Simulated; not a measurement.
**Free carriers and the phonons of MgO (Periclase, Fm-3m)**

Aim: how far do free carriers move the optical modes of MgO (Periclase, Fm-3m)?

Method: DFT LDA, scalar-relativistic, plane waves, PAW; PAW set soft_1.

The database entry behind the starting cell differs from later determinations by our own check (about 0.1 % long), so it need not match the best structure at ambient conditions.

**1. Set-up**

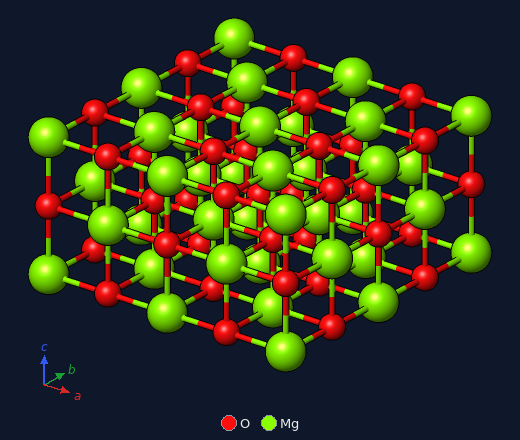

The starting structure, seen from a free direction (oxygen red, magnesium green). 2×2×1 cells are drawn. This picture shows the conventional cell, with its axes. Some periodic images of atoms are drawn too.

Coordinates:

```cif
data_structure
_symmetry_space_group_name_H-M 'Fm-3m'
_symmetry_Int_Tables_number 225
_cell_length_a 4.2170
_cell_length_b 4.2170
_cell_length_c 4.2170
_cell_angle_alpha 90.000
_cell_angle_beta 90.000
_cell_angle_gamma 90.000
_cell_volume 74.99
loop_
_atom_site_label
_atom_site_type_symbol
_atom_site_symmetry_multiplicity
_atom_site_Wyckoff_symbol
_atom_site_fract_x
_atom_site_fract_y
_atom_site_fract_z
_atom_site_occupancy
O1 O 4 b 0.50000 0.00000 0.00000 1
Mg1 Mg 4 a 0.00000 0.00000 0.00000 1
```

**2. Relaxation**

Harmonic phonons are second derivatives at a point where the forces vanish, and they are wanted at zero stress, so atoms and cell are relaxed first.

Input file input.yaml:

```yaml
crystal:
  lattice:
    - [0.0, 2.1085, 2.1085]
    - [2.1085, 0.0, 2.1085]
    - [2.1085, 2.1085, 0.0]
  atoms:
    - { symbol: O, position: [0.5, 0.5, 0.5] }
    - { symbol: Mg, position: [0.0, 0.0, 0.0] }
kpoints:
  mp_grid: { grid: [10, 10, 10] }
hamiltonian:
  xc: lda
  pseudopotentials: { kind: paw, paw: { folder: soft_1 }, xc_functional: pbe }
scf:
  occupations: { method: gaussian, width: 0.02 }
output:
  forces: true
  stress: true
  eigenvalues: true
relax:
  adjacent_minimum: "off"
  f_tol: 0.005
  max_steps: 80
  cell: { stress_tol: 0.05 }
```

On the command line:

```console
$ dft run input.yaml --threads 4 --pin off --max-ram 16384MiB --backend cpu --events-out ev --progress --plain --runs-dir out
```

Numbers of over 12 decimals in the logs are rounded to 6 here.

The log of the run:

```text
Engine: dft, aarch64-unknown-linux-gnu
Pseudopotentials: kind: paw
Pseudopotential: O, paw, valence charge 6, recommended cutoff 420 eV (normal), soft_1/O.paw
Pseudopotential: Mg, paw, valence charge 10, recommended cutoff 420 eV (normal), soft_1/Mg.paw
Functional definition: SPW92
  exchange = slater_x
  correlation = pw_c
Crystal: 2 atoms, lattice volume = 18.748 Å³
Basis set: ecut = 420 eV, 339 PW (Γ)
Bands: 12, of which v1, the nominal top of the filled ones, is band 8 counted from 1 (7 counted from 0)
Symmetry: 48 space group operations
Space group: Fm-3m (ITA 225), of the structure as read, at distance tolerance 2.7e-5 Å
k-points: 47 of 1000
Non-local potential: O, projectors of the file, l = 0: 2, l = 1: 2, l = 2: 1
Non-local potential: Mg, projectors of the file, l = 0: 3, l = 1: 2, l = 2: 1
PAW form: soft (Blöchl's): semilocal exchange-correlation on the pseudo side does not see the compensation charge
PAW frozen core: O, regenerated for the run's functional, and the local potential with it (the file was generated under x = pbe(κ = 0.804, μ = 0.219515), c = pbe(β = 0.066725))
PAW frozen core: Mg, regenerated for the run's functional, and the local potential with it (the file was generated under x = pbe(κ = 0.804, μ = 0.219515), c = pbe(β = 0.066725))
PAW one-centre angular grid: O, 110 points (default); XC on 64 Gauss nodes
PAW one-centre angular grid: Mg, 110 points (default); XC on 64 Gauss nodes
Initial density: superposition of atomic densities (chi_scale 0.1, normalization cell, long waves kept (reshape's long-wave potential 0.00 eV rms))
Initial wavefunctions: pseudopotential atomic-orbital guess
Functional: x = slater, c = lda
SCF iter   1: F=—  HF=-2460.095724 eV  |F-HF|=—  |Δ(HF+E_count)|=         —  Δρ=6.83e-2  dr2=4.50e-1  ethr=3.10e-3  ⟨swp⟩=6.0  Hψ=3452  notcnv=0
preconditioner: auto → none  [insulator: Δε(μ)=4.373 eV  Ē_g=18.047 eV  σ=0.020 eV  W_gap=1.00  n_scr=8 (ndim 8)  ℏωp=24.3 eV  f_vac=0.000  D(μ)=0.00/eV (n_scr^D=0)  ε∞_Penn≈2.8]
SCF iter   2: F=—  HF=-2460.027240 eV  |F-HF|=—  |Δ(HF+E_count)|=   6.85e-2  Δρ=2.59e-2  dr2=7.32e-2  ethr=2.81e-3  ⟨swp⟩=2.1  Hψ=1149  notcnv=0
SCF iter   3: F=—  HF=-2460.045714 eV  |F-HF|=—  |Δ(HF+E_count)|=   1.85e-2  Δρ=4.15e-3  dr2=2.09e-3  ethr=4.58e-4  ⟨swp⟩=2.6  Hψ=1007  notcnv=0
SCF iter   4: F=—  HF=-2460.047074 eV  |F-HF|=—  |Δ(HF+E_count)|=   1.36e-3  Δρ=2.75e-4  dr2=9.85e-6  ethr=1.31e-5  ⟨swp⟩=2.0  Hψ=1128  notcnv=0
SCF iter   5: F=—  HF=-2460.047073 eV  |F-HF|=—  |Δ(HF+E_count)|=   7.10e-7  Δρ=1.18e-4  dr2=1.15e-6  ethr=6.16e-8  ⟨swp⟩=2.0  Hψ=938  notcnv=0
SCF iter   6: F=-2460.047072 eV  HF=-2460.047072 eV  |F-HF|=1.91e-8  |Δ(HF+E_count)|=   7.16e-7  Δρ=1.20e-5  dr2=8.12e-9  ethr=6.25e-10  ⟨swp⟩=2.9  Hψ=2284  notcnv=0
SCF 1 converged in 6 iterations: F = -2460.047072 eV  dr2 = 8.12e-9
  greatest PAW one-centre occupation: 1.000 electrons in one spin orbital (limit 2), on the Mg atom at site 1 (counted from 0), in its partial waves of l = 1
relax step   1: F+E_penalty+E_count = -2460.04707235 eV  Δ(F+E_penalty+E_count) = +0.000e0 eV  max|allowed force component| = 7.059e-30 eV/Å  Δτ_max = 0.0000 Å  P = -6.397 GPa  Ω = 18.748 Å³  (6 SCF iters, dr2 threshold 1.00e-7 eV, accepted)
Crystal: 2 atoms, lattice volume = 18.430 Å³
Initial density: handed on by an earlier stage of this run
Initial wavefunctions: those handed on with the density
iter 1 solved again at ethr=3.14e-6 eV; its pass at ethr=3.10e-3 eV (dr2=5.02e-4 eV) is discarded
SCF iter   1: F=—  HF=-2460.058362 eV  |F-HF|=—  |Δ(HF+E_count)|=         —  Δρ=1.94e-3  dr2=4.92e-4  ethr=3.14e-6  ⟨swp⟩=2.1  Hψ=4047  notcnv=0
preconditioner: auto → none  [insulator: Δε(μ)=4.807 eV  Ē_g=18.397 eV  σ=0.020 eV  W_gap=1.00  n_scr=8 (ndim 8)  ℏωp=24.5 eV  f_vac=0.000  D(μ)=0.00/eV (n_scr^D=0)  ε∞_Penn≈2.8]
SCF iter   2: F=—  HF=-2460.058228 eV  |F-HF|=—  |Δ(HF+E_count)|=   1.33e-4  Δρ=6.11e-4  dr2=4.95e-5  ethr=3.07e-6  ⟨swp⟩=2.5  Hψ=737  notcnv=0
SCF iter   3: F=—  HF=-2460.058216 eV  |F-HF|=—  |Δ(HF+E_count)|=   1.29e-5  Δρ=1.02e-4  dr2=9.95e-7  ethr=3.09e-7  ⟨swp⟩=2.1  Hψ=685  notcnv=0
iter 4 did not close the SCF: its close was put off for the readings that it lacked (scf_convergence_deferred on its scf_iter line)
SCF iter   4: F=-2460.058215 eV  HF=-2460.058215 eV  |F-HF|=1.94e-8  |Δ(HF+E_count)|=   4.26e-8  Δρ=1.23e-5  dr2=1.74e-8  ethr=6.22e-9  ⟨swp⟩=2.1  Hψ=927  notcnv=0
iter 5 did not close the SCF: its close was put off for the readings that it lacked (scf_convergence_deferred on its scf_iter line)
SCF iter   5: F=-2460.058215 eV  HF=-2460.058215 eV  |F-HF|=2.14e-10  |Δ(HF+E_count)|=   8.98e-9  Δρ=1.93e-6  dr2=5.00e-10  ethr=1.09e-10  ⟨swp⟩=2.3  Hψ=935  notcnv=0
SCF iter   6: F=-2460.058215 eV  HF=-2460.058215 eV  |F-HF|=2.41e-11  |Δ(HF+E_count)|=  5.32e-11  Δρ=4.63e-7  dr2=1.24e-11  ethr=3.13e-12  ⟨swp⟩=1.1  Hψ=1743  notcnv=0
SCF 2 converged in 6 iterations: F = -2460.058215 eV  dr2 = 1.24e-11
relax step   2: F+E_penalty+E_count = -2460.05821546 eV  Δ(F+E_penalty+E_count) = -1.114e-2 eV  max|allowed force component| = 9.992e-30 eV/Å  Δτ_max = 0.0000 Å  P = -3.723 GPa  Ω = 18.430 Å³  energy of the carried Pulay correction = +1.066e-3 eV  (6 SCF iters, dr2 threshold 2.00e-7 eV, accepted)
Crystal: 2 atoms, lattice volume = 18.005 Å³
iter 1 solved again at ethr=5.83e-6 eV; its pass at ethr=3.10e-3 eV (dr2=9.33e-4 eV) is discarded
SCF iter   1: F=—  HF=-2460.064715 eV  |F-HF|=—  |Δ(HF+E_count)|=         —  Δρ=2.76e-3  dr2=9.83e-4  ethr=5.83e-6  ⟨swp⟩=1.0  Hψ=4141  notcnv=0
preconditioner: auto → none  [insulator: Δε(μ)=5.047 eV  Ē_g=18.672 eV  σ=0.020 eV  W_gap=1.00  n_scr=8 (ndim 8)  ℏωp=24.8 eV  f_vac=0.000  D(μ)=0.00/eV (n_scr^D=0)  ε∞_Penn≈2.8]
SCF iter   2: F=—  HF=-2460.064439 eV  |F-HF|=—  |Δ(HF+E_count)|=   2.77e-4  Δρ=8.50e-4  dr2=9.59e-5  ethr=5.83e-6  ⟨swp⟩=2.4  Hψ=819  notcnv=0
SCF iter   3: F=—  HF=-2460.064415 eV  |F-HF|=—  |Δ(HF+E_count)|=   2.35e-5  Δρ=1.49e-4  dr2=1.96e-6  ethr=6.00e-7  ⟨swp⟩=2.1  Hψ=699  notcnv=0
iter 4 did not close the SCF: its close was put off for the readings that it lacked (scf_convergence_deferred on its scf_iter line)
SCF iter   4: F=-2460.064415 eV  HF=-2460.064415 eV  |F-HF|=1.25e-8  |Δ(HF+E_count)|=   1.46e-7  Δρ=9.54e-6  dr2=1.23e-8  ethr=1.22e-8  ⟨swp⟩=1.4  Hψ=637  notcnv=0
iter 5 did not close the SCF: its close was put off for the readings that it lacked (scf_convergence_deferred on its scf_iter line)
SCF iter   5: F=-2460.064415 eV  HF=-2460.064415 eV  |F-HF|=6.37e-11  |Δ(HF+E_count)|=   2.77e-9  Δρ=2.50e-6  dr2=4.46e-10  ethr=7.70e-11  ⟨swp⟩=2.0  Hψ=931  notcnv=0
SCF iter   6: F=-2460.064415 eV  HF=-2460.064415 eV  |F-HF|=1.36e-12  |Δ(HF+E_count)|=  9.37e-11  Δρ=3.27e-7  dr2=7.57e-12  ethr=2.79e-12  ⟨swp⟩=1.5  Hψ=1435  notcnv=0
SCF 3 converged in 6 iterations: F = -2460.064415 eV  dr2 = 7.57e-12
relax step   3: F+E_penalty+E_count = -2460.06441515 eV  Δ(F+E_penalty+E_count) = -6.200e-3 eV  max|allowed force component| = 3.234e-29 eV/Å  Δτ_max = 0.0000 Å  P = +0.220 GPa  Ω = 18.005 Å³  energy of the carried Pulay correction = +2.521e-3 eV  (6 SCF iters, dr2 threshold 2.00e-7 eV, accepted)
[...]
relax step   4: F+E_penalty+E_count = -2460.06435029 eV  Δ(F+E_penalty+E_count) = +6.486e-5 eV  max|allowed force component| = 3.247e-29 eV/Å  Δτ_max = 0.0000 Å  P = -0.007 GPa  Ω = 18.028 Å³  energy of the carried Pulay correction = +2.440e-3 eV  (6 SCF iters, dr2 threshold 1.21e-7 eV, accepted)
[...]
relax step   5: F+E_penalty+E_count = -2460.06240340 eV  Δ(F+E_penalty+E_count) = +1.947e-3 eV  max|allowed force component| = 2.695e-29 eV/Å  Δτ_max = 0.0000 Å  P = -0.213 GPa  Ω = 18.028 Å³  stress off target by 2.13e-1 GPa  SCF on the basis re-selected at this cell (its energy is not comparable with the rows above)  (6 SCF iters)
[...]
relax step   6: F+E_penalty+E_count = -2460.06249132 eV  Δ(F+E_penalty+E_count) = -8.792e-5 eV  max|allowed force component| = 3.607e-30 eV/Å  Δτ_max = 0.0000 Å  P = -0.001 GPa  Ω = 18.006 Å³  energy of the carried Pulay correction = +7.328e-5 eV  (6 SCF iters, dr2 threshold 1.14e-7 eV, accepted)
iter 1 solved again at ethr=1.17e-7 eV; its pass at ethr=3.10e-3 eV (dr2=1.87e-5 eV) is discarded
SCF iter   1: F=—  HF=-2460.062276 eV  |F-HF|=—  |Δ(HF+E_count)|=         —  Δρ=3.00e-5  dr2=2.32e-8  ethr=1.17e-7  ⟨swp⟩=3.2  Hψ=5129  notcnv=0
preconditioner: auto → none  [insulator: Δε(μ)=5.029 eV  Ē_g=18.656 eV  σ=0.020 eV  W_gap=1.00  n_scr=8 (ndim 8)  ℏωp=24.8 eV  f_vac=0.000  D(μ)=0.00/eV (n_scr^D=0)  ε∞_Penn≈2.8]
SCF iter   2: F=—  HF=-2460.062277 eV  |F-HF|=—  |Δ(HF+E_count)|=   5.00e-7  Δρ=1.34e-5  dr2=3.89e-9  ethr=1.45e-10  ⟨swp⟩=2.1  Hψ=848  notcnv=0
SCF iter   3: F=—  HF=-2460.062277 eV  |F-HF|=—  |Δ(HF+E_count)|=   1.21e-9  Δρ=2.12e-6  dr2=9.38e-11  ethr=2.43e-11  ⟨swp⟩=1.1  Hψ=585  notcnv=0
iter 4 did not close the SCF: its close was put off for the readings that it lacked (scf_convergence_deferred on its scf_iter line)
SCF iter   4: F=-2460.062277 eV  HF=-2460.062277 eV  |F-HF|=0.00e0  |Δ(HF+E_count)|=  4.64e-11  Δρ=1.01e-7  dr2=7.26e-13  ethr=1.00e-12  ⟨swp⟩=1.8  Hψ=672  notcnv=0
iter 5 did not close the SCF: its close was put off for the readings that it lacked (scf_convergence_deferred on its scf_iter line)
SCF iter   5: F=-2460.062277 eV  HF=-2460.062277 eV  |F-HF|=0.00e0  |Δ(HF+E_count)|=    0.00e0  Δρ=1.39e-8  dr2=1.63e-14  ethr=1.00e-12  ⟨swp⟩=1.0  Hψ=564  notcnv=0
iter 6 did not close the SCF: its close was put off for the readings that it lacked (scf_convergence_deferred on its scf_iter line)
SCF iter   6: F=-2460.062277 eV  HF=-2460.062277 eV  |F-HF|=4.55e-13  |Δ(HF+E_count)|=  4.55e-13  Δρ=1.23e-9  dr2=1.29e-16  ethr=1.00e-12  ⟨swp⟩=1.0  Hψ=564  notcnv=0
iter 7 did not close the SCF: its close was put off for the readings that it lacked (scf_convergence_deferred on its scf_iter line)
SCF iter   7: F=-2460.062277 eV  HF=-2460.062277 eV  |F-HF|=4.55e-13  |Δ(HF+E_count)|=    0.00e0  Δρ=8.06e-10  dr2=4.96e-17  ethr=1.00e-12  ⟨swp⟩=1.0  Hψ=564  notcnv=0
SCF iter   8: F=-2460.062277 eV  HF=-2460.062277 eV  |F-HF|=4.55e-13  |Δ(HF+E_count)|=    0.00e0  Δρ=8.37e-11  dr2=5.38e-19  ethr=1.00e-12  ⟨swp⟩=2.1  Hψ=1594  notcnv=0
SCF 7 converged in 8 iterations: F = -2460.062277 eV  dr2 = 5.38e-19
relax step   7: F+E_penalty+E_count = -2460.06227658 eV  Δ(F+E_penalty+E_count) = +2.147e-4 eV  max|allowed force component| = 5.423e-30 eV/Å  Δτ_max = 0.0000 Å  P = -0.007 GPa  Ω = 18.006 Å³  stress off target by 7.20e-3 GPa  SCF on the basis re-selected at this cell (its energy is not comparable with the rows above)  (8 SCF iters)
basis re-selected at this cell: Δ(F+E_penalty+E_count) = +2.147e-4 eV, ΔP = -0.006 GPa vs the last step (what re-selecting the basis moved, of the pressure what is left beyond the Pulay correction that the steps carried, after the strain that the cell walked since its last selection, with what the two solves' SCF thresholds leave and, on support functions, any second-order correction that the steps lacked; it is no m [...]
SCF converged after 8 iterations
Free energy (F): -2460.062277 eV
Harris-Foulkes:  -2460.062277 eV  (|F-HF|=4.55e-13)
Internal energy: -2460.062277 eV  (E = F + TS)
E sigma→0 (E₀):  -2460.062277 eV
Fermi energy:    10.659776 eV
--- Per-component energies (eV) ---
  E_band       = -289.090937
  E_kinetic    = 243.463096
  E_local      = -1668.322485  (includes V_loc(G=0)·N_el)
  E_nonlocal   = 249.449615
  E_hartree    = 551.046925
  E_xc         = -99.496515
  E_vxc        = -128.369697  (∫ρ·V_xc dr)
  E_paw        = -431.150851  (= ΣΔE_a)
  E_vpaw       = -87.406146  (= ΣTr[D̂ρ^β])
  E_aug_tail   = 0.000831  (compensation charges beyond the density's cutoff)
  E_ewald      = -1305.300293
  E_core_change = 0.247401  (= ΣΔE_core)
  E_smearing   = -0.000000  (= −TS)
  E_closure    = -0.000000  (closes the sum)
  Σ components = -2460.062277   (vs F -2460.062277, Δ=0.00e0)
--- Forces (eV/Å), atoms counted from 1 ---
  atom   1  O      0.00000000    -0.00000000     0.00000000
  atom   2  Mg    -0.00000000    -0.00000000    -0.00000000
  max |Σ_I F_I| component: 1.02e-29 eV/Å
--- Stress (GPa, compression-positive) ---
       -0.007198      -0.000000      -0.000000
        0.000000      -0.007198      -0.000000
       -0.000000      -0.000000      -0.007198
  P = ⅓ Tr σ = -0.0072 GPa (-0.072 kbar)
--- Band table (eV; the first three rows and the last of 47) ---
  k-point 0: bands = [... 4 lower, -9.0479, 8.1453, 8.1453, 8.1453, 13.1742, 23.8869, 23.8869, 23.8869]
  k-point 1: bands = [... 4 lower, -8.9265, 7.4816, 8.0728, 8.0728, 13.7921, 22.6480, 24.1372, 24.1372]
  k-point 2: bands = [... 4 lower, -8.5919, 6.1105, 7.8887, 7.8887, 14.9617, 21.1649, 24.6572, 24.6572]
  k-point 46: bands = [... 4 lower, -7.2504, 4.6484, 5.4873, 6.3182, 19.1502, 20.1435, 20.4370, 24.3011]
--- Relaxed structure (5 steps of the walk, 5 accepted, 2 SCFs on fresh bases) ---
  F+E_penalty+E_count = -2460.06227658 eV   max|allowed force component| = 5.423e-30 eV/Å   (the final SCF, on the basis selected at the relaxed cell)
  cell:  # Å, volume = 18.0062 Å³
    - [0, 2.080323, 2.080323]
    - [2.080323, 0, 2.080323]
    - [2.080323, 2.080323, 0]
  atoms:
    - { symbol: O, position: [0.5, 0.5, 0.5] }
    - { symbol: Mg, position: [0, 0, 0] }
```

Wall time 3.5 s (4 threads of Arm Neoverse N1, shared host); peak memory 0.26 GiB; 11 s of CPU time.

The steps of the relaxation:

| step | energy less that of the first step (eV) | largest force component (eV/Å) | pressure (GPa) | volume (Å³) |
| --- | --- | --- | --- | --- |
| 1 | 0.0000 | 0.0000 | -6.40 | 18.75 |
| 2 | -0.0111 | 0.0000 | -3.72 | 18.43 |
| 3 | -0.0173 | 0.0000 | 0.22 | 18.00 |
| 4 | -0.0173 | 0.0000 | -0.01 | 18.03 |
| 5* | -0.0153 | 0.0000 | -0.21 | 18.03 |
| 6 | -0.0154 | 0.0000 | 0.00 | 18.01 |
| 7* | -0.0152 | 0.0000 | -0.01 | 18.01 |

Relaxation steps marked * repeat the geometry before them on a plane-wave basis chosen anew for their cell, so energy and pressure can jump there.

The run keeps the 48 symmetry operations that it works with, so distortions that break them were not tested.

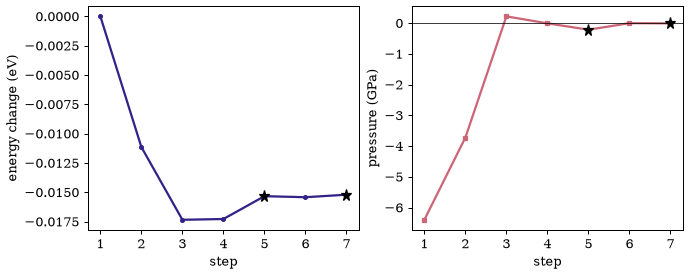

Energy and pressure along the relaxation. Stars mark steps on a basis chosen anew.

| conventional cell, symmetrised | before | after | change |
| --- | --- | --- | --- |
| a (Å) | 4.217 | 4.161 | -1.3 % |
| b (Å) | 4.217 | 4.161 | -1.3 % |
| c (Å) | 4.217 | 4.161 | -1.3 % |
| volume (Å³/atom) | 9.37 | 9.00 | -4.0 % |

The relaxed structure:

```xyz
2
Lattice="0.0000 2.0803 2.0803 2.0803 0.0000 2.0803 2.0803 2.0803 0.0000" Properties=species:S:1:pos:R:3 pbc="T T T"
O     2.0803    2.0803    2.0803
Mg    0.0000    0.0000    0.0000
```

This step gave:

```yaml
pressure: -0.007198 GPa
gap_on_the_k_mesh: 5.029 eV
volume_per_atom: 9.003 Å³
```

In this step the volume went from 9.37 to 9.00 Å³/atom.

**3. Tight relaxation**

Phonons need small forces and stress, so the relaxation is finished with tight tolerances on 12×12×12 k points.

input.yaml, the sections that differ from step 2:

```yaml
crystal:
  lattice:
    - [0.0, 2.0803230009, 2.0803230009]
    - [2.0803230009, 0.0, 2.0803230009]
    - [2.0803230009, 2.0803230009, 0.0]
  atoms:
    - { symbol: O, position: [0.5, 0.5, 0.5] }
    - { symbol: Mg, position: [0.0, 0.0, 0.0] }
kpoints:
  mp_grid: { grid: [12, 12, 12] }
scf:
  occupations: { method: fixed }
relax:
  adjacent_minimum: "off"
  f_tol: 0.001
  max_steps: 60
  cell: { stress_tol: 0.01 }
# hamiltonian, output: as in step 2
```

The log of the run:

```text
[...]
Crystal: 2 atoms, lattice volume = 18.006 Å³
Basis set: ecut = 420 eV, 339 PW (Γ)
Bands: 12, of which v1, the nominal top of the filled ones, is band 8 counted from 1 (7 counted from 0)
Symmetry: 48 space group operations
[...]
k-points: 72 of 1728
[...]
k-point 71: bands = [... 4 lower, -7.2430, 5.0450, 5.0450, 6.2762, 19.8489, 19.8489, 20.4674, 23.8944]
--- Relaxed structure (1 steps of the walk, 1 accepted, 1 SCFs on fresh bases) ---
[...]
cell:  # Å, volume = 18.0062 Å³
    - [0.0, 2.0803230009, 2.0803230009]
    - [2.0803230009, 0.0, 2.0803230009]
    - [2.0803230009, 2.0803230009, 0.0]
  atoms:
    - { symbol: O, position: [0.5, 0.5, 0.5] }
    - { symbol: Mg, position: [0.0, 0.0, 0.0] }
[key lines of the parts left out:]
SCF converged after 6 iterations
Free energy (F): -2460.062319 eV
Fermi energy:    8.145263 eV
P = ⅓ Tr σ = -0.0095 GPa (-0.095 kbar)
```

Elapsed: 1.4 s, on 4 threads; peak memory 0.26 GiB; 4.4 s of CPU time.

Little changed from the start: no atom moved by 0.005 Å and no cell edge by 0.1 %.

Numbers from this step:

- pressure: -0.009541 GPa

The forces vanish by symmetry and the pressure is -0.010 GPa, within the tolerances set. The cell now holds 9.00 Å³/atom.

**4. Ground state of a member: no carriers**

The cell of the neutral crystal is kept with no carriers. The bands are sampled on 36×36×36 points with Fermi-Dirac filling of 0.03 eV.

input.yaml, the sections that differ from step 3:

```yaml
kpoints:
  mp_grid: { grid: [36, 36, 36] }
scf:
  occupations: { method: fermi_dirac, width: 0.03 }
# crystal, hamiltonian, output: as in step 3
# relax: removed
```

The log of the run:

```text
[...]
Crystal: 2 atoms, lattice volume = 18.006 Å³
Basis set: ecut = 420 eV, 339 PW (Γ)
Bands: 12, of which v1, the nominal top of the filled ones, is band 8 counted from 1 (7 counted from 0)
Symmetry: 48 space group operations
[...]
k-points: 1240 of 46656
[...]
SCF iter   1: F=—  HF=-2460.104853 eV  |F-HF|=—  |Δ(HF+E_count)|=         —  Δρ=6.81e-2  dr2=4.34e-1  ethr=3.10e-3  ⟨swp⟩=6.1  Hψ=91727  notcnv=0
[...]
SCF iter   6: F=-2460.062377 eV  HF=-2460.062377 eV  |F-HF|=4.61e-10  |Δ(HF+E_count)|=   1.66e-8  Δρ=2.45e-6  dr2=5.81e-10  ethr=1.62e-10  ⟨swp⟩=3.1  Hψ=58958  notcnv=0
SCF 1 converged in 6 iterations: F = -2460.062377 eV  dr2 = 5.81e-10
[...]
SCF converged after 6 iterations
Free energy (F): -2460.062377 eV
[...]
Internal energy: -2460.062377 eV  (E = F + TS)
E sigma→0 (E₀):  -2460.062377 eV
Fermi energy:    10.718286 eV
[...]
--- Stress (GPa, compression-positive) ---
       -0.008441      -0.000000       0.000000
       -0.000000      -0.008441      -0.000000
        0.000000      -0.000000      -0.008441
  P = ⅓ Tr σ = -0.0084 GPa (-0.084 kbar)
--- Band table (eV; the first three rows and the last of 1240) ---
  k-point 0: bands = [... 4 lower, -9.0479, 8.1453, 8.1453, 8.1453, 13.1742, 23.8869, 23.8869, 23.8869]
  k-point 1: bands = [... 4 lower, -9.0384, 8.0873, 8.1394, 8.1394, 13.2291, 23.7473, 23.9074, 23.9074]
  k-point 2: bands = [... 4 lower, -9.0099, 7.9212, 8.1223, 8.1223, 13.3853, 23.3930, 23.9679, 23.9679]
  k-point 1239: bands = [... 4 lower, -7.2430, 5.0450, 5.0450, 6.2762, 19.8489, 19.8489, 20.4674, 23.8944]
```

Wall time 6.4 s (4 threads); peak memory 0.52 GiB.

The column dr2 measures how far the density is from self-consistency, as an energy; F and HF (Harris–Foulkes) agree once it is small.

The forces vanish by symmetry.

(Continued in part 2 of 2.)

[Logs are printed without paths, hosts, clocks, repeated set-up lines and the standing remarks that a program may print on its own settings, such as how far it seeks lower states.]

[Hosts, paths, dates, database ids (printed as entryN), source tags and the programs' standing remarks are cut or masked in the printed files.]
